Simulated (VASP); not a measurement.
# Fe2O3 (Hematite): magnetic orders, part 2 of 5

Wanted: the lowest of several collinear orders of Fe2O3 (Hematite). The start is a cell from a database of measured crystal structures.

VASP 6.6.1, plane waves and PAW; the level of theory is named at each step.

Still holding for the runs below: The magnetic state follows from one typed start and may not be the lowest.

So far: Starting point; Magnetic order, start order fm, signs ++++.

### Step 2. Magnetic order, start order fm, signs ++++ (continued)

Level of this step: r2SCAN, DFT+U (Fe d 5 eV), spin-polarised, from parallel moments; plane waves and PAW (Fe, O) (VASP).

Force by atom:

```csv
atom,x (eV/Å),y (eV/Å),z (eV/Å),size
Fe1,0.000,0.000,-0.501,0.501
Fe2,0.000,0.000,0.501,0.501
Fe3,0.000,0.000,0.501,0.501
Fe4,0.000,0.000,-0.501,0.501
O5,-0.117,-0.203,0.000,0.234
O6,-0.117,0.203,0.000,0.234
O7,0.234,0.000,0.000,0.234
O8,0.117,0.203,0.000,0.234
O9,0.117,-0.203,0.000,0.234
O10,-0.234,0.000,0.000,0.234
```

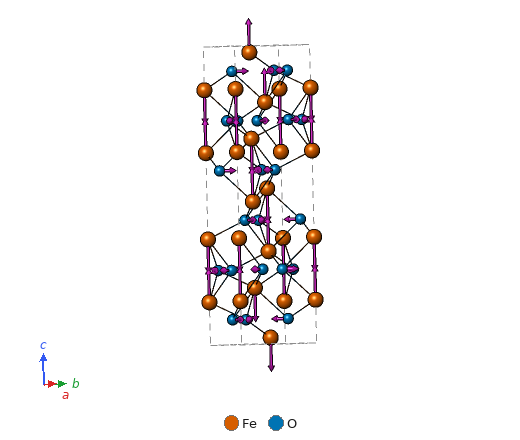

Force as arrows, the longest 0.501 eV/Å. Some periodic images of atoms are drawn too.

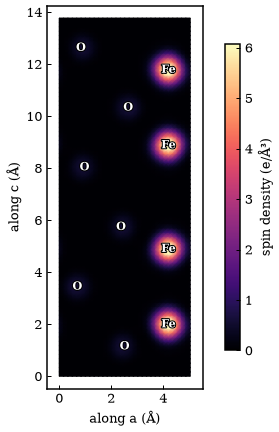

Spin density in the ac plane of the conventional cell at fractional y = 0.000, with atoms of Fe and O within 0.2 Å of it. The map starts off the cell's origin, so that atoms lie inside it.

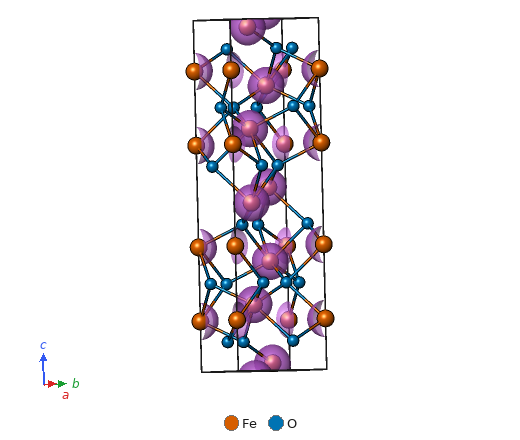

Surface of spin density = 0.77 e/Å³, which holds about 70 % of the integral of its size.

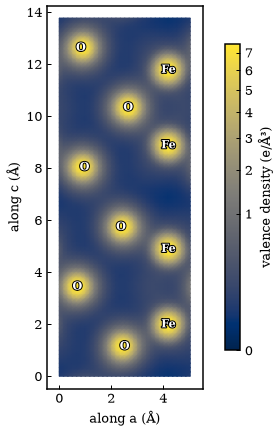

Valence density in the ac plane of the conventional cell at fractional y = 0.000, with atoms of Fe and O within 0.2 Å of it. It is the smooth field of the valence electrons, not physical close to the nuclei. The map starts off the cell's origin, so that atoms lie inside it. The colour scale is stretched toward low values.

The largest moment at the end is 4.49 μB, and the moments of the cell sum to 20.00 μB.

### Step 3. Magnetic order, start order AFM 1, signs ++--

This step: r2SCAN, DFT+U (Fe d 5 eV), spin-polarised, from moments of both signs; plane waves and PAW (Fe, O) (VASP 6.6.1).

INCAR

```
SYSTEM = Fe2O3
PREC = Normal
ENCUT = 480
EDIFF = 1E-06
NELM = 150
ISMEAR = 0
SIGMA = 0.05
LREAL = .FALSE.
ALGO = Normal
METAGGA = R2SCAN
LASPH = .TRUE.
NBANDS = 49
ISPIN = 2
MAGMOM = 3 3 -3 -3 0 0 0 0 0 0
LDAU = .TRUE.
LDAUTYPE = 2
LDAUL = 2 -1
LDAUU = 5 0
LDAUJ = 0 0
LDAUPRINT = 1
LMAXMIX = 4
LORBIT = 11
LWAVE = .FALSE.
LCHARG = .TRUE.
KPAR = 2
AMIX = 0.2
BMIX = 1E-04
AMIX_MAG = 0.8
BMIX_MAG = 1E-04
```

POSCAR

```
Fe2O3
1.0
    2.5190000000      1.4543453281      4.5906666667
   -2.5190000000      1.4543453281      4.5906666667
    0.0000000000     -2.9086906562      4.5906666667
Fe O
4 6
Direct
    0.3553000000      0.3553000000      0.3553000000
    0.1447000000      0.1447000000      0.1447000000
    0.6447000000      0.6447000000      0.6447000000
    0.8553000000      0.8553000000      0.8553000000
    0.5559000000      0.2500000000      0.9441000000
    0.2500000000      0.9441000000      0.5559000000
    0.9441000000      0.5559000000      0.2500000000
    0.4441000000      0.7500000000      0.0559000000
    0.7500000000      0.0559000000      0.4441000000
    0.0559000000      0.4441000000      0.7500000000
```

KPOINTS

```
Automatic mesh
0
Gamma
4 4 4
0 0 0
```

The projector-augmented-wave data sets are Fe and O (PBE family, release 64).

Command:

```bash
> mpirun -np 2 vasp_std
```

Output:

```text
[banner, memory and clock lines left out]
running    2 mpi-ranks, on    1 nodes
 distrk:  each k-point on    1 cores,    2 groups
 distr:  one band on    1 cores,    1 groups

 POSCAR found type information on POSCAR FeO
 POSCAR found :  2 types and      10 ions
 [... a notice as in an earlier step ...]

 LDA part: xc-table for (None), standard interpolation
 POSCAR, INCAR and KPOINTS ok, starting setup
 FFT: planning ... GRIDC
 FFT: planning ... GRID_SOFT
 FFT: planning ... GRID
 WAVECAR not read
 entering main loop
       N       E                     dE             d eps       ncg     rms          rms(c)
DAV:   1     0.776389060590E+03    0.77639E+03   -0.30238E+04  2548   0.159E+03
DAV:   2     0.131914931019E+02   -0.76320E+03   -0.69639E+03  2630   0.427E+02
DAV:   3    -0.129079471466E+03   -0.14227E+03   -0.13474E+03  3085   0.208E+02
DAV:   4    -0.137112070696E+03   -0.80326E+01   -0.79783E+01  3031   0.553E+01
DAV:   5    -0.137385502114E+03   -0.27343E+00   -0.27302E+00  3408   0.985E+00    0.558E+01
DAV:   6    -0.103414173587E+03    0.33971E+02   -0.53177E+01  3832   0.946E+01    0.600E+01
DAV:   7    -0.102087736421E+03    0.13264E+01   -0.23539E+01  4552   0.619E+01    0.582E+01
DAV:   8    -0.103080725337E+03   -0.99299E+00   -0.44212E+00  3302   0.257E+01    0.317E+01
DAV:   9    -0.103033970219E+03    0.46755E-01   -0.92328E+00  3776   0.613E+01    0.329E+01
DAV:  10    -0.103092597863E+03   -0.58628E-01   -0.29307E+00  3478   0.275E+01    0.149E+00
DAV:  11    -0.103123440742E+03   -0.30843E-01   -0.24594E-01  2805   0.337E+00    0.959E-01
DAV:  12    -0.103125503028E+03   -0.20623E-02   -0.73198E-03  3068   0.687E-01    0.834E-01
DAV:  13    -0.103125929627E+03   -0.42660E-03   -0.26898E-02  3840   0.159E+00    0.913E-01
DAV:  14    -0.103126494397E+03   -0.56477E-03   -0.31402E-03  3085   0.563E-01    0.721E-01
DAV:  15    -0.103126757458E+03   -0.26306E-03   -0.23252E-03  4264   0.610E-01    0.130E-01
DAV:  16    -0.103126801948E+03   -0.44490E-04   -0.45174E-04  2880   0.155E-01    0.684E-02
DAV:  17    -0.103126804825E+03   -0.28769E-05   -0.36403E-05  3384   0.540E-02    0.264E-02
DAV:  18    -0.103126798256E+03    0.65690E-05   -0.66863E-06  2904   0.205E-02    0.554E-02
DAV:  19    -0.103126803152E+03   -0.48957E-05   -0.35150E-06  2368   0.132E-02    0.292E-02
DAV:  20    -0.103126802866E+03    0.28577E-06   -0.52240E-07  1457   0.808E-03
   1 F= -.10312680E+03 E0= -.10312680E+03  d E =-.118749E-17  mag=    -0.0000
```

It took 5.1 min on 2 MPI ranks of AMD EPYC 7R43, shared host; peak memory 0.4 GiB.

Parts of OUTCAR (step 3):

```text
 Found     13 irreducible k-points:

   NELECT =      68.0000    total number of electrons

atom =   1  type =  1  l = 2

 onsite density matrix

spin component  1

  1.0170 -0.0365  0.0000 -0.0069 -0.0000
 -0.0365  1.0311 -0.0000  0.0000 -0.0069
  0.0000 -0.0000  0.9881  0.0000  0.0000
 -0.0069  0.0000  0.0000  1.0311  0.0365
 -0.0000 -0.0069  0.0000  0.0365  1.0170

spin component  2

  0.1326 -0.0946 -0.0000 -0.0091  0.0000
 -0.0946  0.1795 -0.0000 -0.0000 -0.0091
 -0.0000 -0.0000  0.0705  0.0000  0.0000
 -0.0091 -0.0000  0.0000  0.1795  0.0946
  0.0000 -0.0091  0.0000  0.0946  0.1326

 occupancies and eigenvectors

  o =  0.0582  v =  0.0000  0.0000  0.0000  0.0000  0.0000 -0.0760 -0.0007 -0.0000 -0.6165  0.7837      0.0000  0.0000  0.0000  0.0000  0.0000  0.0000  0.0000  0.0000  0.0000  0.0000
  o =  0.0582  v =  0.0000  0.0000  0.0000  0.0000  0.0000 -0.7837 -0.6165  0.0000  0.0007 -0.0760      0.0000  0.0000  0.0000  0.0000  0.0000  0.0000  0.0000  0.0000  0.0000  0.0000
  o =  0.0705  v =  0.0000  0.0000  0.0000  0.0000  0.0000  0.0000 -0.0000 -1.0000  0.0000 -0.0000      0.0000  0.0000  0.0000  0.0000  0.0000  0.0000  0.0000  0.0000  0.0000  0.0000
  o =  0.2540  v =  0.0000  0.0000  0.0000  0.0000  0.0000  0.0588  0.0000 -0.0000 -0.7873 -0.6137      0.0000  0.0000  0.0000  0.0000  0.0000  0.0000  0.0000  0.0000  0.0000  0.0000
  o =  0.2540  v =  0.0000  0.0000  0.0000  0.0000  0.0000 -0.6137  0.7873 -0.0000  0.0000 -0.0588      0.0000  0.0000  0.0000  0.0000  0.0000  0.0000  0.0000  0.0000  0.0000  0.0000
  o =  0.9863  v = -0.1435  0.0001 -0.0000 -0.6378  0.7567  0.0000  0.0000  0.0000  0.0000  0.0000      0.0000  0.0000  0.0000  0.0000  0.0000  0.0000  0.0000  0.0000  0.0000  0.0000
  o =  0.9863  v =  0.7567  0.6378 -0.0000  0.0001  0.1435  0.0000  0.0000  0.0000  0.0000  0.0000      0.0000  0.0000  0.0000  0.0000  0.0000  0.0000  0.0000  0.0000  0.0000  0.0000
  o =  0.9881  v =  0.0000  0.0000  1.0000 -0.0000  0.0000  0.0000  0.0000  0.0000  0.0000  0.0000      0.0000  0.0000  0.0000  0.0000  0.0000  0.0000  0.0000  0.0000  0.0000  0.0000
  o =  1.0619  v =  0.1189  0.0000 -0.0000 -0.7702 -0.6266  0.0000  0.0000  0.0000  0.0000  0.0000      0.0000  0.0000  0.0000  0.0000  0.0000  0.0000  0.0000  0.0000  0.0000  0.0000
  o =  1.0619  v = -0.6266  0.7702 -0.0000  0.0000 -0.1189  0.0000  0.0000  0.0000  0.0000  0.0000      0.0000  0.0000  0.0000  0.0000  0.0000  0.0000  0.0000  0.0000  0.0000  0.0000

atom =   2  type =  1  l = 2

 onsite density matrix

spin component  1

  1.0170  0.0365  0.0000 -0.0069  0.0000
  0.0365  1.0311 -0.0000 -0.0000 -0.0069
  0.0000 -0.0000  0.9881 -0.0000  0.0000
 -0.0069 -0.0000 -0.0000  1.0311 -0.0365
  0.0000 -0.0069  0.0000 -0.0365  1.0170

spin component  2

  0.1326  0.0946  0.0000 -0.0091 -0.0000
  0.0946  0.1795 -0.0000  0.0000 -0.0091
  0.0000 -0.0000  0.0705 -0.0000  0.0000
 -0.0091  0.0000 -0.0000  0.1795 -0.0946
 -0.0000 -0.0091  0.0000 -0.0946  0.1326

 occupancies and eigenvectors

  o =  0.0582  v =  0.0000  0.0000  0.0000  0.0000  0.0000 -0.0750 -0.0001  0.0000 -0.6165 -0.7838      0.0000  0.0000  0.0000  0.0000  0.0000  0.0000  0.0000  0.0000  0.0000  0.0000
  o =  0.0582  v =  0.0000  0.0000  0.0000  0.0000  0.0000 -0.7838  0.6165 -0.0000 -0.0001  0.0750      0.0000  0.0000  0.0000  0.0000  0.0000  0.0000  0.0000  0.0000  0.0000  0.0000
  o =  0.0705  v =  0.0000  0.0000  0.0000  0.0000  0.0000 -0.0000 -0.0000 -1.0000 -0.0000 -0.0000      0.0000  0.0000  0.0000  0.0000  0.0000  0.0000  0.0000  0.0000  0.0000  0.0000
  o =  0.2540  v =  0.0000  0.0000  0.0000  0.0000  0.0000  0.0589  0.0001  0.0000 -0.7873  0.6137      0.0000  0.0000  0.0000  0.0000  0.0000  0.0000  0.0000  0.0000  0.0000  0.0000
  o =  0.2540  v =  0.0000  0.0000  0.0000  0.0000  0.0000 -0.6137 -0.7873  0.0000 -0.0001  0.0589      0.0000  0.0000  0.0000  0.0000  0.0000  0.0000  0.0000  0.0000  0.0000  0.0000
  o =  0.9863  v = -0.1434 -0.0001  0.0000 -0.6378 -0.7567  0.0000  0.0000  0.0000  0.0000  0.0000      0.0000  0.0000  0.0000  0.0000  0.0000  0.0000  0.0000  0.0000  0.0000  0.0000
  o =  0.9863  v =  0.7567 -0.6378  0.0000  0.0001 -0.1434  0.0000  0.0000  0.0000  0.0000  0.0000      0.0000  0.0000  0.0000  0.0000  0.0000  0.0000  0.0000  0.0000  0.0000  0.0000
  o =  0.9881  v = -0.0000  0.0000  1.0000  0.0000  0.0000  0.0000  0.0000  0.0000  0.0000  0.0000      0.0000  0.0000  0.0000  0.0000  0.0000  0.0000  0.0000  0.0000  0.0000  0.0000
  o =  1.0619  v =  0.1188 -0.0001  0.0000 -0.7702  0.6266  0.0000  0.0000  0.0000  0.0000  0.0000      0.0000  0.0000  0.0000  0.0000  0.0000  0.0000  0.0000  0.0000  0.0000  0.0000
  o =  1.0619  v = -0.6266 -0.7702  0.0000  0.0001  0.1188  0.0000  0.0000  0.0000  0.0000  0.0000      0.0000  0.0000  0.0000  0.0000  0.0000  0.0000  0.0000  0.0000  0.0000  0.0000

atom =   3  type =  1  l = 2

 onsite density matrix

spin component  1

spin component  2

 occupancies and eigenvectors

  o =  0.0582  v = -0.0745  0.0005 -0.0000 -0.6165  0.7838  0.0000  0.0000  0.0000  0.0000  0.0000      0.0000  0.0000  0.0000  0.0000  0.0000  0.0000  0.0000  0.0000  0.0000  0.0000
  o =  0.0582  v = -0.7838 -0.6165  0.0000 -0.0005 -0.0745  0.0000  0.0000  0.0000  0.0000  0.0000      0.0000  0.0000  0.0000  0.0000  0.0000  0.0000  0.0000  0.0000  0.0000  0.0000
[...]
o =  0.0582  v = -0.7838  0.6165 -0.0000 -0.0000  0.0751  0.0000  0.0000  0.0000  0.0000  0.0000      0.0000  0.0000  0.0000  0.0000  0.0000  0.0000  0.0000  0.0000  0.0000  0.0000
  o =  0.0705  v = -0.0000 -0.0000 -1.0000 -0.0000 -0.0000  0.0000  0.0000  0.0000  0.0000  0.0000      0.0000  0.0000  0.0000  0.0000  0.0000  0.0000  0.0000  0.0000  0.0000  0.0000
  o =  0.2540  v =  0.0589  0.0000  0.0000 -0.7873  0.6137  0.0000  0.0000  0.0000  0.0000  0.0000      0.0000  0.0000  0.0000  0.0000  0.0000  0.0000  0.0000  0.0000  0.0000  0.0000
  o =  0.2540  v = -0.6137 -0.7873  0.0000 -0.0000  0.0589  0.0000  0.0000  0.0000  0.0000  0.0000      0.0000  0.0000  0.0000  0.0000  0.0000  0.0000  0.0000  0.0000  0.0000  0.0000
  o =  0.9863  v =  0.0000  0.0000  0.0000  0.0000  0.0000 -0.1434 -0.0001  0.0000 -0.6378 -0.7567      0.0000  0.0000  0.0000  0.0000  0.0000  0.0000  0.0000  0.0000  0.0000  0.0000
  o =  0.9863  v =  0.0000  0.0000  0.0000  0.0000  0.0000  0.7567 -0.6378  0.0000  0.0001 -0.1434      0.0000  0.0000  0.0000  0.0000  0.0000  0.0000  0.0000  0.0000  0.0000  0.0000
  o =  0.9881  v =  0.0000  0.0000  0.0000  0.0000  0.0000 -0.0000  0.0000  1.0000  0.0000  0.0000      0.0000  0.0000  0.0000  0.0000  0.0000  0.0000  0.0000  0.0000  0.0000  0.0000
  o =  1.0619  v =  0.0000  0.0000  0.0000  0.0000  0.0000  0.1189 -0.0000  0.0000 -0.7702  0.6266      0.0000  0.0000  0.0000  0.0000  0.0000  0.0000  0.0000  0.0000  0.0000  0.0000
  o =  1.0619  v =  0.0000  0.0000  0.0000  0.0000  0.0000 -0.6266 -0.7702  0.0000  0.0000  0.1189      0.0000  0.0000  0.0000  0.0000  0.0000  0.0000  0.0000  0.0000  0.0000  0.0000

 E-fermi :   3.4389

 spin component 1
 k-point     1 :       0.0000    0.0000    0.0000
  band No.  band energies     occupation
    ...
     30       2.5708      1.00000
     31       2.7099      1.00000
     32       2.7099      1.00000
     33       2.7854      1.00000
     34       2.7854      1.00000
     35       6.3149      0.00000
     36       6.6536      0.00000
     37       6.6536      0.00000
     38       6.8422      0.00000
     39       6.8422      0.00000
    ...

 k-point     2 :       0.2500   -0.0000    0.0000
  band No.  band energies     occupation
    ...
     30       1.9168      1.00000
     31       2.2557      1.00000
     32       2.3120      1.00000
     33       2.7175      1.00000
     34       2.9359      1.00000
     35       6.3451      0.00000
     36       6.5252      0.00000
     37       6.6396      0.00000
     38       6.8581      0.00000
     39       6.9636      0.00000
    ...

 k-point     3 :       0.5000   -0.0000    0.0000
  band No.  band energies     occupation
    ...
     30       2.0871      1.00000
     31       2.1514      1.00000
     32       2.1638      1.00000
     33       2.7024      1.00000
     34       2.8175      1.00000
     35       6.4482      0.00000
     36       6.4759      0.00000
     37       6.6507      0.00000
     38       6.6967      0.00000
     39       6.9932      0.00000
    ...

 k-point     4 :       0.2500    0.2500    0.0000
  band No.  band energies     occupation
    ...
     30       2.0230      1.00000
     31       2.1795      1.00000
     32       2.3315      1.00000
     33       2.6686      1.00000
     34       2.8252      1.00000
     35       6.3424      0.00000
     36       6.4481      0.00000
     37       6.6475      0.00000
     38       6.8622      0.00000
     39       6.9113      0.00000
    ...

  Total        0.0346636      0.0346636     -2.6973580      0.0000000      0.0000000      0.0000000
  in kB        0.5503787      0.5503787    -42.8278686      0.0000000      0.0000000      0.0000000
  external PRESSURE =     -13.9090370 kB  Pullay stress =       0.0000000 kB

 POSITION                                       TOTAL-FORCE (eV/Angst)
 -----------------------------------------------------------------------------------
      0.00000      0.00000      4.89319        -0.000000     -0.000000     -0.586154
      0.00000      0.00000      1.99281        -0.000000      0.000000      0.586154
      0.00000      0.00000      8.87881        -0.000000      0.000000      0.586154
      0.00000      0.00000     11.77919        -0.000000      0.000000     -0.586154
      0.77056     -1.57404      8.03367        -0.149531     -0.258996     -0.000000
     -1.74844      0.11969      8.03367        -0.149531      0.258996     -0.000000
      0.97788      1.45435      8.03367         0.299062     -0.000000     -0.000000
     -0.77056      1.57404      5.73833         0.149531      0.258996     -0.000000
      1.74844     -0.11969      5.73833         0.149531     -0.258996     -0.000000
     -0.97788     -1.45435      5.73833        -0.299062     -0.000000     -0.000000
 -----------------------------------------------------------------------------------
    total drift:                               -0.000000      0.000000     -0.000000

  FREE ENERGIE OF THE ION-ELECTRON SYSTEM (eV)
  ---------------------------------------------------
  free  energy   TOTEN  =      -103.1268028663 eV

  energy  without entropy=     -103.1268028663  energy(sigma->0) =     -103.12680287

 total charge
# of ion       s       p       d       tot
------------------------------------------
    1        0.385   0.575   5.752   6.712
    2        0.385   0.575   5.752   6.712
    3        0.385   0.575   5.752   6.712
    4        0.385   0.575   5.752   6.712
    5        1.568   3.532   0.000   5.099
    6        1.568   3.532   0.000   5.099
    7        1.568   3.532   0.000   5.099
    8        1.568   3.532   0.000   5.099
    9        1.568   3.532   0.000   5.099
   10        1.568   3.532   0.000   5.099
--------------------------------------------------
tot         10.947  23.491  23.006  57.445

 magnetization (x)
# of ion       s       p       d       tot
------------------------------------------
    1        0.021   0.026   4.382   4.429
    2        0.021   0.026   4.382   4.429
    3       -0.021  -0.026  -4.382  -4.429
    4       -0.021  -0.026  -4.382  -4.429
    5       -0.002  -0.060   0.000  -0.062
    6       -0.002  -0.060   0.000  -0.062
    7       -0.002  -0.060   0.000  -0.062
    8        0.002   0.060   0.000   0.062
    9        0.002   0.060   0.000   0.062
   10        0.002   0.060   0.000   0.062
--------------------------------------------------
tot          0.000  -0.000   0.000  -0.000

[... 9 parts as in an earlier step ...]

[... 9 further parts left out ...]
```

Numbers from this step:

- free energy (TOTEN): -103.1268 eV
- Fermi energy: 3.439 eV
- gap on the k-mesh: 3.087 eV
- least direct gap on the k-mesh: 3.246 eV

Spin moment in the PAW sphere by atom:

```
atom  spin moment in the PAW sphere (μB)
 Fe1                                4.43
 Fe2                                4.43
 Fe3                               -4.43
 Fe4                               -4.43
  O5                               -0.06
  O6                               -0.06
  O7                               -0.06
  O8                                0.06
  O9                                0.06
 O10                                0.06
```

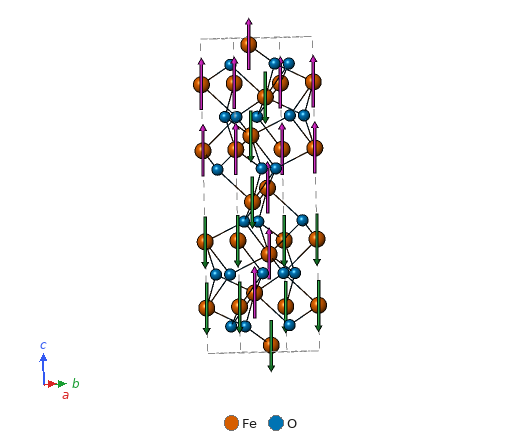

Spin moment in the PAW sphere as arrows, the longest 4.43 μB. Up and down stand for the sign. Arrows give size and sign along the axis of quantisation, drawn up and down the page. The two directions have two colours. Some periodic images of atoms are drawn too.

Force by atom:

| atom | x (eV/Å) | y (eV/Å) | z (eV/Å) | size |
| --- | --- | --- | --- | --- |
| Fe1 | 0.000 | 0.000 | -0.586 | 0.586 |
| Fe2 | 0.000 | 0.000 | 0.586 | 0.586 |
| Fe3 | 0.000 | 0.000 | 0.586 | 0.586 |
| Fe4 | 0.000 | 0.000 | -0.586 | 0.586 |
| O5 | -0.150 | -0.259 | 0.000 | 0.299 |
| O6 | -0.150 | 0.259 | 0.000 | 0.299 |
| O7 | 0.299 | 0.000 | 0.000 | 0.299 |
| O8 | 0.150 | 0.259 | 0.000 | 0.299 |
| O9 | 0.150 | -0.259 | 0.000 | 0.299 |
| O10 | -0.299 | 0.000 | 0.000 | 0.299 |

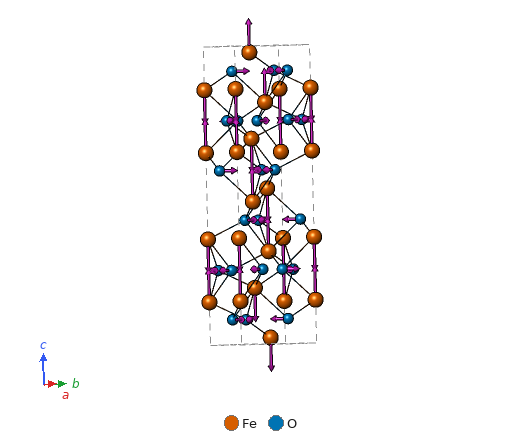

Force as arrows, the longest 0.586 eV/Å. Some periodic images of atoms are drawn too.

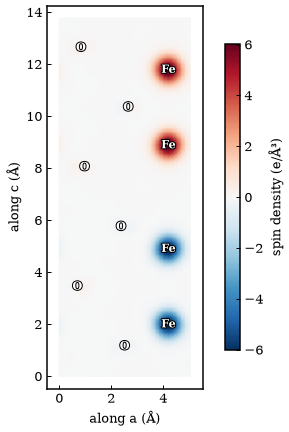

Spin density in the ac plane of the conventional cell at fractional y = 0.000, with atoms of Fe and O within 0.2 Å of it. The map starts off the cell's origin, so that atoms lie inside it.

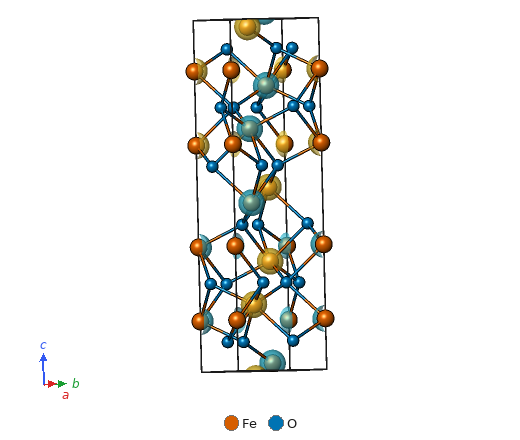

Surfaces of spin density = ±2.3 e/Å³, which hold about 50 % of the integral of its size. The two colours are the two signs.

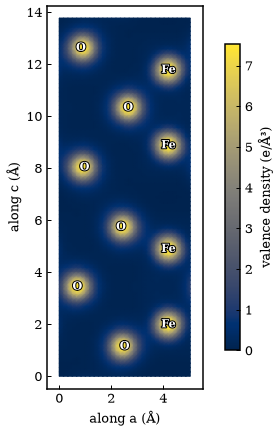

Valence density in the ac plane of the conventional cell at fractional y = 0.000, with atoms of Fe and O within 0.2 Å of it. It is the smooth field of the valence electrons, not physical close to the nuclei. The map starts off the cell's origin, so that atoms lie inside it.

The largest moment at the end is 4.43 μB, and the moments of the cell sum to 0.00 μB.

[end of part 2 of 5]

[Lines on the potential files, build, host, timing and source positions are cut from VASP's logs without a mark.]

[Logs are printed without paths, hosts, clocks, repeated set-up lines and the standing remarks that a program may print on its own settings, such as how far it seeks lower states.]

[Hosts, paths, dates, database ids (printed as entryN), source tags and the programs' standing remarks are cut or masked in the printed files.]

[Runs that stopped without an error message from VASP are left out.]

[In band tables of VASP the shares of atoms and orbitals are scaled to a sum of 1 inside the atoms' spheres.]
